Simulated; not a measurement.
# Rb2NiO2: a test of stability by relaxation, part 2 of 4

The task, for Rb2NiO2: relax the cell and break the symmetry and see whether a relaxation comes back.

DFT PBE, scalar-relativistic, plane waves, PAW.

**4. The relaxation**

File input.yaml:

```yaml
crystal:
  lattice:
    - [-2.1178824292, 2.1178824292, 6.583146136]
    - [2.1178824292, -2.1178824292, 6.583146136]
    - [2.1178824292, 2.1178824292, -6.583146136]
  atoms:
    - { symbol: Rb, position: [0.3498613001, 0.3498613001, 0.0] }
    - { symbol: Rb, position: [0.6501386999, 0.6501386999, 0.0] }
    - { symbol: Ni, position: [0.0, 0.0, 0.0], spin: 1.3 }
    - { symbol: O, position: [0.1290671938, 0.1290671938, 0.0], spin: 0.34 }
    - { symbol: O, position: [0.8709328062, 0.8709328062, 0.0], spin: 0.34 }
basis:
  ecutwfc: 420
kpoints:
  mp_grid: { grid: [10, 10, 10] }
hamiltonian:
  xc: pbe
scf:
  occupations: { method: gaussian, width: 0.02 }
output:
  forces: true
  stress: true
  eigenvalues: true
  populations: true
  write_density: true
  write_potential: true
  elf: true
  volumetric_format: npy
magnetization:
  spin_polarized: true
relax:
  adjacent_minimum: "off"
  f_tol: 0.005
  max_steps: 80
  cell: { stress_tol: 0.05 }
```

The run is started by

```sh
$ dft run input.yaml --threads 1 --pin off --max-ram 2560MiB --backend cpu --events-out ev --progress --plain --runs-dir out
```

Log:

```text
Warning: RAYON_NUM_THREADS=1 ignored (pool sized by the plan → 1); use --threads N
basis.fft_grid_basis auto: the FFT boxes are laid along the combinations [[1, -1, 0], [0, 1, 0], [1, 0, 1]] of the cell's own vectors, 5.990, 7.232 and 4.236 Å long. The dense box has 45×50×30 points. Along the cell's own vectors, as sized, it would have 50×50×50, 1.85 times as many. Of the 16 symmetry operations that the crystal satisfies within crystal.symmetry.tolerance (time reversal apart; of a slab, those that keep its plane) the dense box along the cell's own vectors carries 16, and the one as laid loses 14 of those. basis.fft_grid_basis: typed keeps the cell's own vectors: state it where this run's energies or levels are differenced outside the engine with another run's, or held beside a run that keeps those vectors. Those combinations have planes normal to reciprocal vector 3, as the cell's own vectors have. Each planar average written beside output.write_density, output.write_potential has a row for each plane of the box: 30. The volumetric files lie along those combinations, not along the cell's own vectors: a cube or XSF file states them, and fields.json those of NumPy files.
Engine: dft, aarch64-unknown-linux-gnu
Pseudopotentials: kind: paw
Pseudopotential: Rb, paw, valence charge 9, recommended cutoff 420 eV (normal), Rb.paw
Pseudopotential: Ni, paw, valence charge 18, recommended cutoff 420 eV (normal), Ni.paw
Pseudopotential: O, paw, valence charge 6, recommended cutoff 420 eV (normal), O.paw
Functional definition: PBE
  parameter kappa = 0.804
  parameter beta = 0.06672455060314922
  exchange = pbe_x(kappa = kappa, mu = beta*pi^2/3)
  correlation = pbe_c(beta = beta)
Crystal: 5 atoms, lattice volume = 118.113 Å³
Basis set: ecut = 420 eV, 2287 PW (Γ), FFT grids on a1−a2, a2, a1+a3, exchange–correlation on 90×100×60 points (8 copies of the dense FFT grid, shifted against one another)
Bands: 30, of which v1, the nominal top of the filled ones, is band 24 counted from 1 (23 counted from 0)
Symmetry: 16 space group operations
Space group: I4/mmm (ITA 139), of the structure as read, at distance tolerance 4.9e-5 Å
Magnetic group: BNS 139.531 (UNI 1191), of the structure as read, at distance tolerance 4.9e-5 Å
k-points: 102 of 1000
Non-local potential: Rb, projectors of the file, l = 0: 3, l = 1: 2, l = 2: 2
Non-local potential: Ni, projectors of the file, l = 0: 3, l = 1: 2, l = 2: 3, l = 3: 1
Non-local potential: O, projectors of the file, l = 0: 2, l = 1: 2, l = 2: 1
PAW form: soft (Blöchl's): semilocal exchange-correlation on the pseudo side does not see the compensation charge
PAW one-centre angular grid: Rb, 110 points (default); XC on 64 Gauss nodes
PAW one-centre angular grid: Ni, 590 points (default); XC on 64 Gauss nodes
PAW one-centre angular grid: O, 110 points (default); XC on 64 Gauss nodes
Initial density: superposition of atomic densities (chi_scale 0.1, normalization cell, long waves kept (reshape's long-wave potential 0.04 eV rms))
Starting moments: Σ|m| = 1.98 μB on 3 of 5 sites
Initial wavefunctions: pseudopotential atomic-orbital guess
Functional: x = pbe(κ = 0.804, μ = 0.2195149727645171), c = pbe(β = 0.06672455060314922)
SCF iter   1: F=—  HF=-13510.381008 eV  |F-HF|=—  |Δ(HF+E_count)|=         —  Δρ=5.78e-2 (↑3.95e-2 ↓5.78e-2)  dr2=7.92e0  dr2_m=4.03e-1  M=2.000 μB ∫|m|=2.174 μB  β_m=0.30  ethr=3.10e-3  ⟨swp⟩=7.6  Hψ=28187  notcnv=0
Mixer restart at iter 1: flushing history
preconditioner: auto → Resta (q_TF=auto, 2.348 Å⁻¹)  ε∞=4.8  [insulator: Δε(μ)=0.514 eV  Ē_g=10.564 eV  σ=0.020 eV  W_gap=1.00  n_scr=32 (ndim 8)  ℏωp=20.5 eV  f_vac=0.000  D(μ)=0.00/eV (n_scr^D=0)  ε∞_Penn≈4.8]
spin=Collinear: Resta preconditioning applied to the charge; magnetization (m = ρ↑ − ρ↓) channel mixes plain (no charge-response kernel on spin).
SCF iter   2: F=—  HF=-13507.899875 eV  |F-HF|=—  |Δ(HF+E_count)|=    2.48e0  Δρ=3.35e-2 (↑1.76e-2 ↓3.35e-2)  dr2=1.80e0  dr2_m=2.09e-1  M=2.000 μB ∫|m|=2.187 μB  β_m=0.43  ethr=3.10e-3  ⟨swp⟩=3.0  Hψ=13261  notcnv=0  defer=255
SCF iter   3: F=—  HF=-13508.870348 eV  |F-HF|=—  |Δ(HF+E_count)|=   9.70e-1  Δρ=1.55e-2 (↑8.89e-3 ↓1.55e-2)  dr2=3.55e-1  dr2_m=5.48e-2  M=2.000 μB ∫|m|=2.214 μB  β_m=0.55  ethr=3.10e-3  ⟨swp⟩=3.5  Hψ=12061  notcnv=0  defer=255
SCF iter   4: F=—  HF=-13509.715076 eV  |F-HF|=—  |Δ(HF+E_count)|=   8.45e-1  Δρ=9.45e-3 (↑9.45e-3 ↓9.16e-3)  dr2=2.75e-1  dr2_m=1.18e-2  M=2.000 μB ∫|m|=2.221 μB  β_m=0.58  ethr=7.39e-4  ⟨swp⟩=3.1  Hψ=13987  notcnv=0  defer=256
SCF iter   5: F=—  HF=-13509.991336 eV  |F-HF|=—  |Δ(HF+E_count)|=         —  Δρ=2.46e-3 (↑2.28e-3 ↓2.46e-3)  dr2=3.03e-2  dr2_m=1.15e-3  M=2.000 μB ∫|m|=2.241 μB  β_m=0.58  ethr=5.73e-4  ⟨swp⟩=3.4  Hψ=11036  notcnv=0  defer=256
Mixer restart at iter 5: flushing history
SCF iter   6: F=—  HF=-13509.996592 eV  |F-HF|=—  |Δ(HF+E_count)|=   5.26e-3  Δρ=1.41e-3 (↑1.34e-3 ↓1.41e-3)  dr2=1.22e-2  dr2_m=2.15e-4  M=2.000 μB ∫|m|=2.244 μB  β_m=0.79  ethr=6.31e-5  ⟨swp⟩=2.9  Hψ=8975  notcnv=0  defer=260
SCF iter   7: F=—  HF=-13510.004002 eV  |F-HF|=—  |Δ(HF+E_count)|=   7.41e-3  Δρ=8.66e-4 (↑7.49e-4 ↓8.66e-4)  dr2=1.78e-3  dr2_m=6.88e-6  M=2.000 μB ∫|m|=2.250 μB  β_m=0.76  ethr=2.54e-5  ⟨swp⟩=3.0  Hψ=10974  notcnv=0  defer=260
SCF iter   8: F=—  HF=-13510.004326 eV  |F-HF|=—  |Δ(HF+E_count)|=   3.24e-4  Δρ=9.48e-4 (↑4.82e-4 ↓9.48e-4)  dr2=1.69e-3  dr2_m=7.40e-5  M=2.000 μB ∫|m|=2.249 μB  β_m=0.62  ethr=3.70e-6  ⟨swp⟩=2.0  Hψ=11983  notcnv=0  defer=260
SCF iter   9: F=—  HF=-13510.004322 eV  |F-HF|=—  |Δ(HF+E_count)|=   4.18e-6  Δρ=2.49e-4 (↑1.15e-4 ↓2.49e-4)  dr2=1.25e-4  dr2_m=6.67e-6  M=2.000 μB ∫|m|=2.250 μB  β_m=0.79  ethr=3.52e-6  ⟨swp⟩=2.0  Hψ=9111  notcnv=0  defer=260
SCF iter  10: F=—  HF=-13510.004355 eV  |F-HF|=—  |Δ(HF+E_count)|=   3.38e-5  Δρ=4.35e-5 (↑4.35e-5 ↓3.31e-5)  dr2=3.90e-6  dr2_m=4.56e-7  M=2.000 μB ∫|m|=2.250 μB  β_m=0.72  ethr=2.61e-7  ⟨swp⟩=2.0  Hψ=9151  notcnv=0  defer=260
SCF iter  11: F=—  HF=-13510.004301 eV  |F-HF|=—  |Δ(HF+E_count)|=   5.48e-5  Δρ=5.19e-5 (↑1.15e-5 ↓5.19e-5)  dr2=3.04e-6  dr2_m=6.29e-7  M=2.000 μB ∫|m|=2.251 μB  β_m=0.86  ethr=8.12e-9  ⟨swp⟩=2.0  Hψ=10812  notcnv=0  defer=260
SCF iter  12: F=—  HF=-13510.004301 eV  |F-HF|=—  |Δ(HF+E_count)|=   5.91e-7  Δρ=2.49e-5 (↑8.37e-6 ↓2.49e-5)  dr2=9.99e-7  dr2_m=8.70e-8  M=2.000 μB ∫|m|=2.251 μB  β_m=0.91  ethr=6.33e-9  ⟨swp⟩=2.0  Hψ=6970  notcnv=0  defer=260
SCF iter  13: F=—  HF=-13510.004301 eV  |F-HF|=—  |Δ(HF+E_count)|=   1.82e-7  Δρ=4.66e-6 (↑1.63e-6 ↓4.66e-6)  dr2=2.92e-8  dr2_m=3.21e-9  M=2.000 μB ∫|m|=2.250 μB  β_m=0.96  ethr=2.08e-9  ⟨swp⟩=2.0  Hψ=8759  notcnv=0  defer=260
SCF iter  14: F=-13510.004301 eV  HF=-13510.004301 eV  |F-HF|=4.62e-10  |Δ(HF+E_count)|=   4.34e-9  Δρ=1.00e-6 (↑4.14e-7 ↓1.00e-6)  dr2=1.87e-9  dr2_m=1.67e-10  M=2.000 μB ∫|m|=2.250 μB  ethr=6.08e-11  ⟨swp⟩=13.6  Hψ=45747  notcnv=0
the search or the solves at the SCF's close seem to have found levels that the self-consistency loop had missed (the run counts 1). By its estimate they hold under 1e-12 electrons; where the run keeps them, the occupations were computed again with them
SCF 1 converged in 14 iterations: F = -13510.004301 eV  dr2 = 1.87e-9
relax step   1: F+E_penalty+E_count = -13510.00430146 eV  Δ(F+E_penalty+E_count) = +0.000e0 eV  max|allowed force component| = 1.456e-3 eV/Å  Δτ_max = 0.0000 Å  P = +0.098 GPa  Ω = 118.113 Å³  (14 SCF iters, dr2 threshold 1.00e-7 eV, accepted)
[... 16 lines left out ...]
relax step   2: F+E_penalty+E_count = -13510.00376946 eV  Δ(F+E_penalty+E_count) = +5.320e-4 eV  max|allowed force component| = 4.321e-3 eV/Å  Δτ_max = 0.0010 Å  P = -0.010 GPa  Ω = 118.658 Å³  energy of the carried Pulay correction = -7.243e-4 eV  (8 SCF iters, dr2 threshold 3.95e-8 eV, accepted)
[... 14 lines left out ...]
relax step   3: F+E_penalty+E_count = -13510.00453963 eV  Δ(F+E_penalty+E_count) = -7.702e-4 eV  max|allowed force component| = 4.310e-3 eV/Å  Δτ_max = 0.0000 Å  P = +0.001 GPa  Ω = 118.658 Å³  stress off target by 2.61e-2 GPa  SCF on the basis re-selected at this cell (its energy is not comparable with the rows above)  (9 SCF iters)
basis re-selected at this cell: Δ(F+E_penalty+E_count) = -7.702e-4 eV, ΔP = +0.011 GPa vs the last step (what re-selecting the basis moved, of the pressure what is left beyond the Pulay correction that the steps carried, after the strain that the cell walked since its last selection, with what the two solves' SCF thresholds leave and, on support functions, any second-order correction that the steps lacked; it is no measure of the basis error at this ecutwfc). This SCF's stress stands 2.61e-2 GPa from its target on what of the cell is left free (relax.cell.stress_tol is 5.00e-2 GPa) and its largest allowed force component is 4.31e-3 eV/Å (relax.f_tol is 5.00e-3 eV/Å): within both
SCF converged after 9 iterations
Magnetization: 2.0000 μB (25.0000 up, 23.0000 down)
Absolute magnetization: 2.2509 μB (∫|ρ↑−ρ↓|, with the PAW one-centre terms)
Spin contamination: 0.0121 ħ² per cell (⟨S²⟩ above its minimum at these occupations)
Per-site moments (μB) at R_I (Å): [(0.002036316873526349, 1.2003738085549107), (0.0020363168735263943, 1.2003738085549114), (1.1797931563028494, 0.7009832313086469), (0.3085960182797296, 0.7009832313086469), (0.30859601827972977, 0.7009832313086469)]
Free energy (F): -13510.004540 eV
Harris-Foulkes:  -13510.004540 eV  (|F-HF|=1.46e-11)
Internal energy: -13510.004540 eV  (E = F + TS)
E sigma→0 (E₀):  -13510.004540 eV
Fermi energy:    5.185695 eV
--- Per-component energies (eV) ---
  E_band       = -694.371449
  E_kinetic    = 1010.022932
  E_local      = -7812.374677  (includes V_loc(G=0)·N_el)
  E_nonlocal   = 1072.734767
  E_hartree    = 3131.496117
  E_xc         = -492.872540
  E_vxc        = -570.250732  (∫ρ·V_xc dr)
  E_paw        = -7174.703356  (= ΣΔE_a)
  E_vpaw       = -657.501279  (= ΣTr[D̂ρ^β])
  E_aug_tail   = 0.005384  (compensation charges beyond the density's cutoff)
  E_ewald      = -3244.313165
  E_smearing   = -0.000000  (= −TS)
  E_closure    = -0.000000  (closes the sum)
  Σ components = -13510.004540   (vs F -13510.004540, Δ=0.00e0)
--- Forces (eV/Å), atoms counted from 1 ---
  atom   1  Rb     0.00000000    -0.00000000    -0.00275442
  atom   2  Rb     0.00000000    -0.00000000     0.00275442
  atom   3  Ni     0.00000000    -0.00000000     0.00000000
  atom   4  O      0.00000000    -0.00000000     0.00431008
  atom   5  O      0.00000000    -0.00000000    -0.00431008
  max |Σ_I F_I| component: 8.02e-18 eV/Å
--- Stress (GPa, compression-positive) ---
        0.015143      -0.000000       0.000000
       -0.000000       0.015143      -0.000000
       -0.000000      -0.000000      -0.026142
  P = ⅓ Tr σ = 0.0014 GPa (0.014 kbar)
--- Band table (eV; the first three rows and the last of 204) ---
  k-point 0 ↑: bands = ["-99.2922", "-60.7099", "-59.0983", "-59.0983", "-21.3267", "-21.2493", "-12.5063", "-12.0386", "-5.8262", "-5.3854", "-5.3854", "-5.2298", "-5.2298", "-5.1845", "0.0433", "0.8293", "0.8293", "2.4655", "2.6865", "2.6865", "3.2917", "3.3648", "3.4181", "4.4545", "4.4545", "7.3091", "9.6470", "10.5614", "10.7539", "10.7649"]
[... 3 lines left out ...]
--- Relaxed structure (2 steps of the walk, 2 accepted, 1 SCFs on fresh bases) ---
  F+E_penalty+E_count = -13510.00453963 eV   max|allowed force component| = 4.310e-3 eV/Å   (the final SCF, on the basis selected at the relaxed cell)
  cell:  # Å, volume = 118.6576 Å³
    - [-2.122314251663304, 2.122314251663304, 6.585917370239304]
    - [2.122314251663304, -2.122314251663304, 6.585917370239304]
    - [2.122314251663304, 2.122314251663304, -6.585917370239304]
  atoms:
    - { symbol: Rb, position: [0.3499398899611267, 0.3499398899611267, 1.2820021974412275e-35] }
    - { symbol: Rb, position: [0.6500601100388732, 0.6500601100388732, 1.6829902481413386e-35] }
    - { symbol: Ni, position: [-6.58774482648367e-21, -6.587744826483686e-21, 2.0460731507688742e-35] }
    - { symbol: O, position: [0.12901416708476068, 0.12901416708476068, -2.0641324369149885e-35] }
    - { symbol: O, position: [0.8709858329152393, 0.8709858329152393, 1.6190029645494324e-35] }
--- Löwdin populations: 5 sites ---
  site symbol       q [e]    m [muB]
     0     Rb      8.2178    -0.0094
     1     Rb      8.2178    -0.0094
     2     Ni     17.3483     1.1433
     3      O      6.9576     0.4484
     4      O      6.9576     0.4484
  spilling = 0.006270 (of n_electrons = 48.000000)
```

Run time: 2.3 min. Hardware: 1 thread of Arm Neoverse V2, shared host; peak memory 0.78 GiB.

Step by step:

```csv
step,energy from step 1 (eV/cell),largest force component (eV/Å),pressure (GPa),volume (Å³)
1,0.0000,0.0015,0.10,118.11
2,0.0005,0.0043,-0.01,118.66
3,-0.0002,0.0043,0.00,118.66
```

Step 1 is the start. Step 3 repeats the geometry before it on a plane-wave basis chosen anew for that cell, so its energy need not be comparable with the rows above.

Lengths and angles in the start's conventional setting:

|  | before | after | change |
| --- | --- | --- | --- |
| a (Å) | 4.236 | 4.245 | +0.2 % |
| b (Å) | 4.236 | 4.245 | +0.2 % |
| c (Å) | 13.166 | 13.172 | 0.0 % |
| volume (Å³/atom) | 23.62 | 23.73 | +0.5 % |
| shortest distance (Å) | 1.699 | 1.699 | 0.0 % |
| space group (0.01 Å) | I4/mmm | I4/mmm | same |

Forces and stress were held to the start's 16 operations: a distortion of lower symmetry was not tested.

Site by site:

```
atom  moment in the atom's sphere (μB)  Löwdin electrons
 Rb1                              0.00              8.22
 Rb2                              0.00              8.22
 Ni3                              1.18             17.35
  O4                              0.31              6.96
  O5                              0.31              6.96
```

The Löwdin counts miss 0.30 of the 48 electrons, which the atomic orbitals do not span, so they are no charges.

Axes a, b and c in the maps are those of this run's conventional cell (a, b, c = 4.245, 4.245, 13.172 Å).

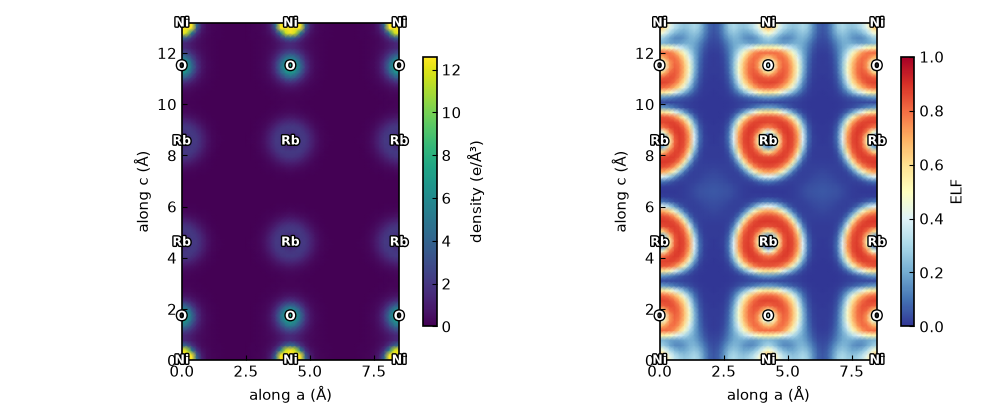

Density (left) and ELF (right) in a lattice plane of the grid's cell (edges 4.24 and 13.17 Å, at 0.000 of the third edge), which holds Rb and Ni and O. Only atoms in the plane are labelled; the density scale stops at 12.60 e/Å³. Both are smooth fields of the valence electrons: close to the nuclei they are not physical.

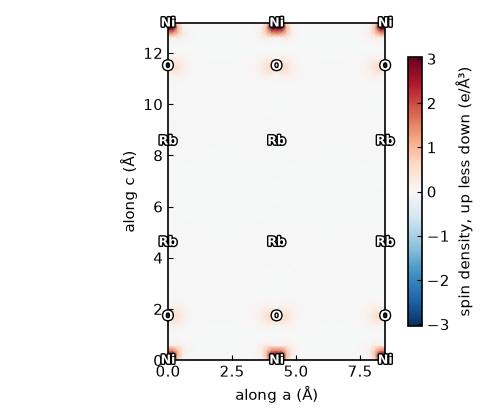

Spin density in a lattice plane of the grid's cell (edges 4.24 and 13.17 Å, at 0.000 of the third edge), which holds Rb and Ni and O.

Maxima of ELF outside the ion cores: 0.86 in the shell around O, 0.6 Å from O.

(Continued in part 3 of 4.)
